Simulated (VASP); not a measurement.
**Lattice of SrCo2P2 across functionals and dispersion corrections**

Aim: relax SrCo2P2 at several levels and hold each cell against experiment. The levels: LDA, PBEsol, r2SCAN, r2SCAN + rVV10, AM05, optB86b-vdW, r2SCAN + D4 and SCAN. The start is a cell from a database of measured crystal structures.

Method: LDA, DFT+U (Co d 4 eV), spin-polarised from a ferromagnetic start; plane waves and PAW (Sr_sv, Co, P), in the first sound run; inputs show where later runs differ, in VASP 6.6.1.

## Step 1: The structure

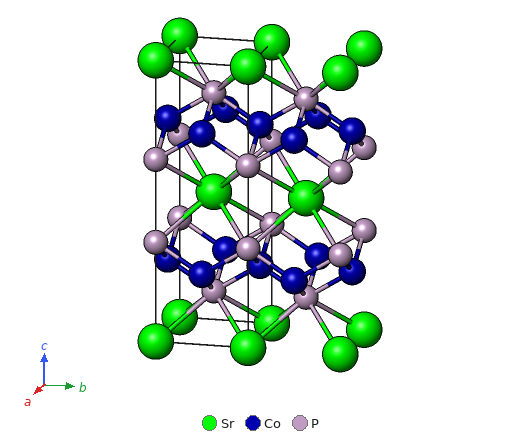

The cell as given, slightly off an axis (strontium green, cobalt blue, phosphorus pink). 1×2×1 cells are drawn. This picture shows the conventional cell, with its axes. Some periodic images of atoms are drawn too.

Structure file:

```
Sr Co P
1.0
     0.00000   -3.79400    0.00000
    -3.79400    0.00000    0.00000
     1.89700   -1.89700   -5.80500
Sr Co P
1 2 2
Direct
  0.00000 0.00000 0.00000
  0.75000 0.75000 0.50000
  0.25000 0.25000 0.50000
  0.35250 0.64750 0.29500
  0.64750 0.35250 0.70500
```

## Step 2: Magnetic order: ferromagnetic

The properties of a magnet depend on its order, so a few collinear patterns are compared first on the cell as listed, beginning with all moments parallel. LDA, the lowest rung, knows the local density alone. A Hubbard U penalises fractional filling of the localised shell, which semilocal functionals favour.

Contents of INCAR:

```
SYSTEM = SrCo2P2
PREC = Accurate
ENCUT = 400
EDIFF = 1E-06
NELM = 100
ISMEAR = -1
SIGMA = 0.05
LREAL = .FALSE.
ALGO = Normal
GGA = CA
NBANDS = 30
ISPIN = 2
MAGMOM = 0 2 2 0 0
LDAU = .TRUE.
LDAUTYPE = 2
LDAUL = -1 2 -1
LDAUU = 0 4 0
LDAUJ = 0 0 0
LDAUPRINT = 1
LASPH = .TRUE.
LMAXMIX = 4
LORBIT = 11
LWAVE = .FALSE.
LCHARG = .FALSE.
KPAR = 8
ISIF = 2
```

Contents of POSCAR:

```
SrCo2P2
1.0
    0.0000000000     -3.7940000000      0.0000000000
   -3.7940000000      0.0000000000      0.0000000000
    1.8970000000     -1.8970000000     -5.8050000000
Sr Co P
1 2 2
Direct
    0.0000000000      0.0000000000      0.0000000000
    0.7500000000      0.7500000000      0.5000000000
    0.2500000000      0.2500000000      0.5000000000
    0.3525000000      0.6475000000      0.2950000000
    0.6475000000      0.3525000000      0.7050000000
```

Contents of KPOINTS:

```
Automatic mesh
0
Gamma
6 6 6
0 0 0
```

The projector-augmented-wave data sets are Sr_sv, Co and P (PBE family, release 64).

Launch:

```bash
> mpirun -np 8 vasp_std
```

The program printed:

```text
[banner, memory and clock lines left out]
running    8 mpi-ranks, on    1 nodes
 distrk:  each k-point on    1 cores,    8 groups
 distr:  one band on    1 cores,    1 groups

 POSCAR found type information on POSCAR SrCoP
 POSCAR found :  3 types and       5 ions
|                                                                             |
|           W    W    AA    RRRRR   N    N  II  N    N   GGGG   !!!           |
|           W    W   A  A   R    R  NN   N  II  NN   N  G    G  !!!           |
|           W    W  A    A  R    R  N N  N  II  N N  N  G       !!!           |
|           W WW W  AAAAAA  RRRRR   N  N N  II  N  N N  G  GGG   !            |
|           WW  WW  A    A  R   R   N   NN  II  N   NN  G    G                |
|           W    W  A    A  R    R  N    N  II  N    N   GGGG   !!!           |
|                                                                             |
|     For optimal performance we recommend to set                             |
|       NCORE = 2 up to number-of-cores-per-socket                            |
|     NCORE specifies how many cores store one orbital (NPAR=cpu/NCORE).      |
|     This setting can greatly improve the performance of VASP for DFT.       |
|     The default, NCORE=1 might be grossly inefficient on modern             |
|     multi-core architectures or massively parallel machines. Do your        |
|     Unfortunately you need to use the default for GW and RPA                |
|     calculations (for HF NCORE is supported but not extensively tested      |
|     yet).                                                                   |
|                                                                             |

|                                                                             |
|               ----> ADVICE to this user running VASP <----                  |
|                                                                             |
|     You enforced a specific xc type in the INCAR file but a different       |
|     [... a line on the potential file left out ...]
|     I HOPE YOU KNOW WHAT YOU ARE DOING!                                     |
|                                                                             |

 LDA part: xc-table for (Slater(with rela. corr.)+CA(PZ))
 , standard interpolation
 POSCAR, INCAR and KPOINTS ok, starting setup
 FFT: planning ... GRIDC
 FFT: planning ... GRID_SOFT
 FFT: planning ... GRID
 WAVECAR not read
 entering main loop
       N       E                     dE             d eps       ncg     rms          rms(c)
DAV:   1     0.242835614580E+03    0.24284E+03   -0.14379E+04  3600   0.110E+03
DAV:   2    -0.107901807502E+02   -0.25363E+03   -0.24028E+03  3756   0.277E+02
DAV:   3    -0.296588280138E+02   -0.18869E+02   -0.18360E+02  4314   0.875E+01
DAV:   4    -0.304285887026E+02   -0.76976E+00   -0.76539E+00  5840   0.158E+01
DAV:   5    -0.304456471232E+02   -0.17058E-01   -0.17049E-01  4776   0.194E+00    0.293E+01
DAV:   6    -0.369614582475E+02   -0.65158E+01   -0.54049E+01  4270   0.104E+02    0.315E+01
DAV:   7    -0.275699499965E+02    0.93915E+01   -0.31880E+01  4532   0.800E+01    0.100E+01
DAV:   8    -0.279248731458E+02   -0.35492E+00   -0.30041E+00  5216   0.107E+01    0.710E+00
DAV:   9    -0.278982816859E+02    0.26591E-01   -0.35635E-01  5178   0.542E+00    0.351E+00
DAV:  10    -0.279026887591E+02   -0.44071E-02   -0.62141E-02  5688   0.199E+00    0.169E+00
DAV:  11    -0.279116235358E+02   -0.89348E-02   -0.21266E-02  5826   0.142E+00    0.574E-01
DAV:  12    -0.279134661340E+02   -0.18426E-02   -0.64784E-03  5108   0.769E-01    0.205E-01
DAV:  13    -0.279138657160E+02   -0.39958E-03   -0.10691E-03  5122   0.235E-01    0.106E-01
DAV:  14    -0.279140317647E+02   -0.16605E-03   -0.24527E-04  5322   0.117E-01    0.517E-02
DAV:  15    -0.279141067553E+02   -0.74991E-04   -0.86660E-05  4980   0.646E-02    0.255E-02
DAV:  16    -0.279141309520E+02   -0.24197E-04   -0.21617E-05  5016   0.322E-02    0.147E-02
DAV:  17    -0.279141398723E+02   -0.89204E-05   -0.96915E-06  4214   0.212E-02    0.689E-03
DAV:  18    -0.279141421090E+02   -0.22367E-05   -0.36033E-06  2946   0.143E-02    0.322E-03
DAV:  19    -0.279141423044E+02   -0.19533E-06   -0.10100E-06  2394   0.700E-03
   1 F= -.27914142E+02 E0= -.27904384E+02  d E =-.195163E-01  mag=     1.1039
```

It took 29 s on 8 MPI ranks of Intel Xeon Platinum 8259CL at 2.50GHz (Skylake/Cascade Lake), shared host; peak memory 1.9 GiB.

The logs omit lines about the potential files and the build; timing stands in the text.

OUTCAR, selected parts (step 2):

```text
ion  position               nearest neighbor table
   1  0.000  0.000  0.000-   5 3.18   4 3.18   4 3.18   5 3.18   5 3.18   4 3.18   4 3.18   5 3.18
                             2 3.47   2 3.47   3 3.47   2 3.47   3 3.47   3 3.47   3 3.47   2 3.47
   2  0.750  0.750  0.500-   4 2.24   5 2.24   4 2.24   5 2.24   3 2.68   3 2.68   3 2.68   3 2.68
                             1 3.47   1 3.47   1 3.47   1 3.47
   3  0.250  0.250  0.500-   4 2.24   5 2.24   4 2.24   5 2.24   2 2.68   2 2.68   2 2.68   2 2.68
                             1 3.47   1 3.47   1 3.47   1 3.47
   4  0.352  0.648  0.295-   3 2.24   2 2.24   3 2.24   2 2.24   1 3.18   1 3.18   1 3.18   1 3.18

  LATTYP: Found a body centered tetragonal cell.
 ALAT       =     3.7940000000
 C/A-ratio  =     3.0600948867

 Subroutine GETGRP returns: Found 16 space group operations
 (whereof 16 operations were pure point group operations)

The static configuration has the point symmetry D_4h.

 Found     30 irreducible k-points:

   k-points           NKPTS =     30   k-points in BZ     NKDIM =     30   number of bands    NBANDS=     30

   dimension x,y,z NGX =    28 NGY =   28 NGZ =   42
   dimension x,y,z NGXF=    56 NGYF=   56 NGZF=   84

   ENCUT  =  400.0 eV  29.40 Ry    5.42 a.u.   6.19  6.19 10.43*2*pi/ulx,y,z

   NELECT =      38.0000    total number of electrons

 k-points in reciprocal lattice and weights: Automatic mesh
   0.00000000  0.00000000  0.00000000       0.005
   0.16666667  0.00000000  0.00000000       0.037
   0.33333333  0.00000000 -0.00000000       0.037
   0.50000000  0.00000000 -0.00000000       0.019
   0.16666667  0.16666667  0.00000000       0.019
   0.33333333  0.16666667 -0.00000000       0.074
   0.50000000  0.16666667 -0.00000000       0.074
  -0.33333333  0.16666667  0.00000000       0.074
  -0.16666667  0.16666667 -0.00000000       0.037
[...]
-0.16666667  0.16666667  0.33333333       0.019
   0.00000000  0.00000000  0.50000000       0.005

atom =   2  type =  2  l = 2

 onsite density matrix

spin component  1

  0.8738 -0.0000  0.0000  0.0000  0.0000
 -0.0000  0.8058 -0.0000  0.0000 -0.0000
  0.0000 -0.0000  0.8342 -0.0000 -0.0000
  0.0000  0.0000 -0.0000  0.8058 -0.0000
  0.0000 -0.0000 -0.0000 -0.0000  0.8187

spin component  2

  0.4522  0.0000 -0.0000 -0.0000 -0.0000
  0.0000  0.7821 -0.0000  0.0000  0.0000
 -0.0000 -0.0000  0.7308  0.0000 -0.0000
 -0.0000  0.0000  0.0000  0.7821  0.0000
 -0.0000  0.0000 -0.0000  0.0000  0.7862

 occupancies and eigenvectors

  o =  0.4522  v =  0.0000  0.0000  0.0000  0.0000  0.0000  1.0000  0.0000  0.0000  0.0000  0.0000      0.0000  0.0000  0.0000  0.0000  0.0000  0.0000  0.0000  0.0000  0.0000  0.0000
  o =  0.7308  v =  0.0000  0.0000  0.0000  0.0000  0.0000  0.0000  0.0000 -1.0000  0.0000 -0.0000      0.0000  0.0000  0.0000  0.0000  0.0000  0.0000  0.0000  0.0000  0.0000  0.0000
  o =  0.7821  v =  0.0000  0.0000  0.0000  0.0000  0.0000  0.0000 -0.5252  0.0000  0.8510 -0.0000      0.0000  0.0000  0.0000  0.0000  0.0000  0.0000  0.0000  0.0000  0.0000  0.0000
  o =  0.7821  v =  0.0000  0.0000  0.0000  0.0000  0.0000  0.0000  0.8510  0.0000  0.5252 -0.0000      0.0000  0.0000  0.0000  0.0000  0.0000  0.0000  0.0000  0.0000  0.0000  0.0000
  o =  0.7862  v =  0.0000  0.0000  0.0000  0.0000  0.0000  0.0000 -0.0000 -0.0000  0.0000  1.0000      0.0000  0.0000  0.0000  0.0000  0.0000  0.0000  0.0000  0.0000  0.0000  0.0000
  o =  0.8058  v =  0.0000 -0.9974  0.0000  0.0726  0.0000  0.0000  0.0000  0.0000  0.0000  0.0000      0.0000  0.0000  0.0000  0.0000  0.0000  0.0000  0.0000  0.0000  0.0000  0.0000
  o =  0.8058  v =  0.0000  0.0726  0.0000  0.9974 -0.0000  0.0000  0.0000  0.0000  0.0000  0.0000      0.0000  0.0000  0.0000  0.0000  0.0000  0.0000  0.0000  0.0000  0.0000  0.0000
  o =  0.8187  v =  0.0000  0.0000  0.0000  0.0000  1.0000  0.0000  0.0000  0.0000  0.0000  0.0000      0.0000  0.0000  0.0000  0.0000  0.0000  0.0000  0.0000  0.0000  0.0000  0.0000
  o =  0.8342  v =  0.0000 -0.0000 -1.0000  0.0000  0.0000  0.0000  0.0000  0.0000  0.0000  0.0000      0.0000  0.0000  0.0000  0.0000  0.0000  0.0000  0.0000  0.0000  0.0000  0.0000
  o =  0.8738  v =  1.0000  0.0000  0.0000  0.0000  0.0000  0.0000  0.0000  0.0000  0.0000  0.0000      0.0000  0.0000  0.0000  0.0000  0.0000  0.0000  0.0000  0.0000  0.0000  0.0000

atom =   3  type =  2  l = 2

 onsite density matrix

spin component  1

  0.8738 -0.0000  0.0000  0.0000 -0.0000
 -0.0000  0.8058 -0.0000  0.0000  0.0000
  0.0000 -0.0000  0.8342 -0.0000  0.0000
  0.0000  0.0000 -0.0000  0.8058 -0.0000
 -0.0000  0.0000  0.0000 -0.0000  0.8187

spin component  2

  0.4522  0.0000 -0.0000 -0.0000  0.0000
  0.0000  0.7821 -0.0000  0.0000 -0.0000
 -0.0000 -0.0000  0.7308  0.0000  0.0000
 -0.0000  0.0000  0.0000  0.7821  0.0000
  0.0000 -0.0000  0.0000  0.0000  0.7862

 occupancies and eigenvectors

  o =  0.4522  v =  0.0000  0.0000  0.0000  0.0000  0.0000  1.0000  0.0000  0.0000  0.0000  0.0000      0.0000  0.0000  0.0000  0.0000  0.0000  0.0000  0.0000  0.0000  0.0000  0.0000
  o =  0.7308  v =  0.0000  0.0000  0.0000  0.0000  0.0000  0.0000  0.0000  1.0000 -0.0000  0.0000      0.0000  0.0000  0.0000  0.0000  0.0000  0.0000  0.0000  0.0000  0.0000  0.0000
  o =  0.7821  v =  0.0000  0.0000  0.0000  0.0000  0.0000  0.0000  0.8192 -0.0000 -0.5735 -0.0000      0.0000  0.0000  0.0000  0.0000  0.0000  0.0000  0.0000  0.0000  0.0000  0.0000
  o =  0.7821  v =  0.0000  0.0000  0.0000  0.0000  0.0000  0.0000 -0.5735  0.0000 -0.8192 -0.0000      0.0000  0.0000  0.0000  0.0000  0.0000  0.0000  0.0000  0.0000  0.0000  0.0000
  o =  0.7862  v =  0.0000  0.0000  0.0000  0.0000  0.0000  0.0000 -0.0000  0.0000  0.0000 -1.0000      0.0000  0.0000  0.0000  0.0000  0.0000  0.0000  0.0000  0.0000  0.0000  0.0000
  o =  0.8058  v =  0.0000 -0.4039  0.0000 -0.9148  0.0000  0.0000  0.0000  0.0000  0.0000  0.0000      0.0000  0.0000  0.0000  0.0000  0.0000  0.0000  0.0000  0.0000  0.0000  0.0000
  o =  0.8058  v =  0.0000 -0.9148  0.0000  0.4039 -0.0000  0.0000  0.0000  0.0000  0.0000  0.0000      0.0000  0.0000  0.0000  0.0000  0.0000  0.0000  0.0000  0.0000  0.0000  0.0000
  o =  0.8187  v =  0.0000  0.0000  0.0000 -0.0000 -1.0000  0.0000  0.0000  0.0000  0.0000  0.0000      0.0000  0.0000  0.0000  0.0000  0.0000  0.0000  0.0000  0.0000  0.0000  0.0000
  o =  0.8342  v =  0.0000 -0.0000 -1.0000 -0.0000 -0.0000  0.0000  0.0000  0.0000  0.0000  0.0000      0.0000  0.0000  0.0000  0.0000  0.0000  0.0000  0.0000  0.0000  0.0000  0.0000
  o =  0.8738  v =  1.0000  0.0000  0.0000  0.0000  0.0000  0.0000  0.0000  0.0000  0.0000  0.0000      0.0000  0.0000  0.0000  0.0000  0.0000  0.0000  0.0000  0.0000  0.0000  0.0000

 average (electrostatic) potential at core
       1 -34.0730       2 -80.3145       3 -80.3145       4 -81.7112       5 -81.7112

 E-fermi :   6.5543

 spin component 1
 k-point     1 :       0.0000    0.0000    0.0000
  band No.  band energies     occupation
    ...
     15       4.8456      1.00000
     16       5.1198      1.00000
     17       5.3080      1.00000
     18       5.7805      1.00000
     19       5.7805      1.00000
     20       7.4490      0.00000
     21       8.7031      0.00000
     22       8.7031      0.00000
     23       9.5535      0.00000
     24      10.0888      0.00000
    ...

 k-point     2 :       0.1667    0.0000    0.0000
  band No.  band energies     occupation
    ...
     15       4.9135      1.00000
     16       4.9802      1.00000
     17       5.0044      1.00000
     18       5.3844      1.00000
     19       6.2255      0.99861
     20       6.9105      0.00081
     21       8.3469      0.00000
     22       8.8355      0.00000
     23       9.1450      0.00000
     24      10.8303      0.00000
    ...

 k-point     3 :       0.3333    0.0000   -0.0000
  band No.  band energies     occupation
    ...
     15       4.5113      1.00000
     16       4.5968      1.00000
     17       4.8318      1.00000
     18       5.1239      1.00000
     19       6.4531      0.88335
     20       6.9410      0.00044
     21       7.9207      0.00000
     22       8.1981      0.00000
     23       9.7412      0.00000
     24      10.6194      0.00000
    ...

 k-point     4 :       0.5000    0.0000   -0.0000
  band No.  band energies     occupation
    ...
     14       3.9495      1.00000
     15       4.2909      1.00000
     16       4.3203      1.00000
     17       4.7328      1.00000
     18       4.9787      1.00000
     19       7.0314      0.00007
     20       7.1480      0.00001
     21       7.2678      0.00000
     22       8.0841      0.00000
     23       9.5526      0.00000
    ...

 k-point     5 :       0.1667    0.1667    0.0000
  band No.  band energies     occupation
    ...
     15       4.8682      1.00000
     16       4.8817      1.00000
     17       4.9463      1.00000
     18       5.3262      1.00000
     19       5.9861      0.99999
     20       6.8398      0.00330
     21       7.3752      0.00000
     22       8.9450      0.00000
     23       9.8982      0.00000
     24      10.7452      0.00000
    ...

 k-point     6 :       0.3333    0.1667   -0.0000
  band No.  band energies     occupation
    ...
     16       4.6957      1.00000
     17       4.8272      1.00000
     18       4.9564      1.00000
     19       6.3037      0.99339
     20       6.3938      0.96121
     21       7.2067      0.00000
     22       8.1780      0.00000
     23      10.0842      0.00000
     24      10.8783      0.00000
     25      11.3388      0.00000
    ...

  Total       -5.8361969     -5.8361969     -7.2021049      0.0000000      0.0000000      0.0000000
  in kB     -111.9034922   -111.9034922   -138.0934721      0.0000000      0.0000000      0.0000000
  external PRESSURE =    -120.6334855 kB  Pullay stress =       0.0000000 kB

  energy-cutoff  :      400.00
  volume of cell :       83.56
      direct lattice vectors                 reciprocal lattice vectors
     0.000000000 -3.794000000  0.000000000     0.000000000 -0.263574064  0.086132644
    -3.794000000  0.000000000  0.000000000    -0.263574064  0.000000000 -0.086132644
     1.897000000 -1.897000000 -5.805000000     0.000000000  0.000000000 -0.172265289

 POSITION                                       TOTAL-FORCE (eV/Angst)
 -----------------------------------------------------------------------------------
      0.00000      0.00000      0.00000         0.000000      0.000000      0.000000
     -1.89700     -3.79400     -2.90250        -0.000000     -0.000000      0.000000
      0.00000     -1.89700     -2.90250        -0.000000      0.000000     -0.000000
     -1.89700     -1.89700     -1.71248         0.000000     -0.000000     -1.850793
      0.00000     -3.79400     -4.09252        -0.000000      0.000000      1.850793
 -----------------------------------------------------------------------------------
    total drift:                               -0.000000     -0.000000     -0.000000

  FREE ENERGIE OF THE ION-ELECTRON SYSTEM (eV)
  ---------------------------------------------------
  free  energy   TOTEN  =       -27.9141423044 eV

  energy  without entropy=      -27.8946260346  energy(sigma->0) =      -27.90438417

 total charge
# of ion       s       p       d       tot
------------------------------------------
    1        2.006   5.717   0.254   7.977
    2        0.429   0.522   7.633   8.584
    3        0.429   0.522   7.633   8.584
    4        1.025   1.431   0.000   2.457
    5        1.025   1.431   0.000   2.457
--------------------------------------------------
tot          4.915   9.623  15.521  30.059

 magnetization (x)
# of ion       s       p       d       tot
------------------------------------------
    1        0.001   0.001   0.004   0.006
    2        0.005  -0.013   0.606   0.597
    3        0.005  -0.013   0.606   0.597
    4        0.000  -0.014   0.000  -0.014
    5        0.000  -0.014   0.000  -0.014
--------------------------------------------------
tot          0.011  -0.053   1.215   1.173

[... 6 further parts left out ...]
```

The k-mesh is coarse for a metal. A U on the itinerant d states of such a compound is hard to justify; it moves the bands at the Fermi level and favours large moments. The PAW data sets were made with PBE, though LDA sets exist; this is a small mismatch. At this level the cell is under a tension of 12.1 GPa, so at these settings it is away from equilibrium.

This step gave:

| Quantity | Value |
| --- | --- |
| SCF cycles | 19 |
| electrons | 38 |
| bands | 30 |
| irreducible k-points | 30 |
| symmetry operations | 16 |
| free energy (TOTEN) | -27.91 eV |
| energy at zero smearing | -27.90 eV |
| Fermi energy | 6.554 eV |
| pressure | -12.06 GPa |
| moment of the cell, from the last line of the log | 1.104 μB |
| metallic | yes |

Spin moment in the PAW sphere by atom:

| atom | spin moment in the PAW sphere (μB) |
| --- | --- |
| Sr1 | 0.006 |
| Co2 | 0.597 |
| Co3 | 0.597 |
| P4 | -0.014 |
| P5 | -0.014 |

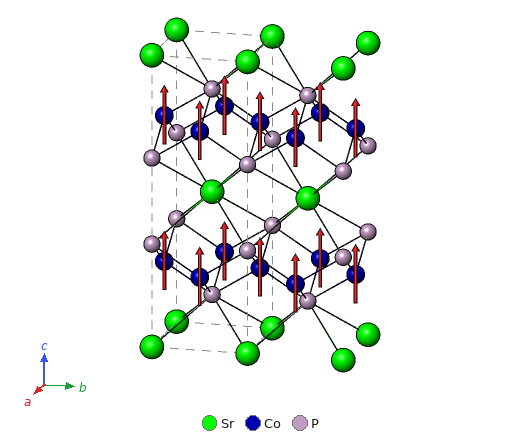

Spin moment in the PAW sphere as arrows, the longest 0.597 μB. Up and down stand for the sign. Arrows give size and sign along the axis of quantisation, drawn up and down the page. 1×2×1 conventional cells are drawn. Some periodic images of atoms are drawn too.

Force by atom:

| atom | x (eV/Å) | y (eV/Å) | z (eV/Å) | size |
| --- | --- | --- | --- | --- |
| Sr1 | 0.00 | 0.00 | 0.00 | 0.00 |
| Co2 | 0.00 | 0.00 | 0.00 | 0.00 |
| Co3 | 0.00 | 0.00 | 0.00 | 0.00 |
| P4 | 0.00 | 0.00 | -1.85 | 1.85 |
| P5 | 0.00 | 0.00 | 1.85 | 1.85 |

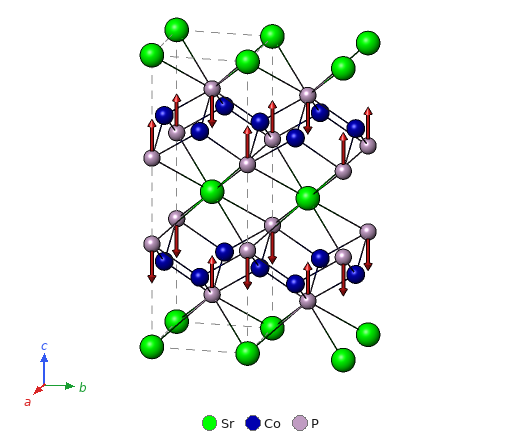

Force as arrows, the longest 1.85 eV/Å. 1×2×1 conventional cells are drawn. Some periodic images of atoms are drawn too.

The run ends ferromagnetic with a largest moment of 0.60 μB, and the mesh shows no gap.

(Continued in part 2 of 9.)

[Lines on the potential files, build, host, timing and source positions are cut from VASP's logs without a mark.]

[Logs are printed without paths, hosts, clocks, repeated set-up lines and the standing remarks that a program may print on its own settings, such as how far it seeks lower states.]

[Hosts, paths, dates, database ids (printed as entryN), source tags and the programs' standing remarks are cut or masked in the printed files.]

[A measured line is paired with the nearest computed mode of its activity, which favours agreement.]

[In band tables of VASP the shares of atoms and orbitals are scaled to a sum of 1 inside the atoms' spheres.]
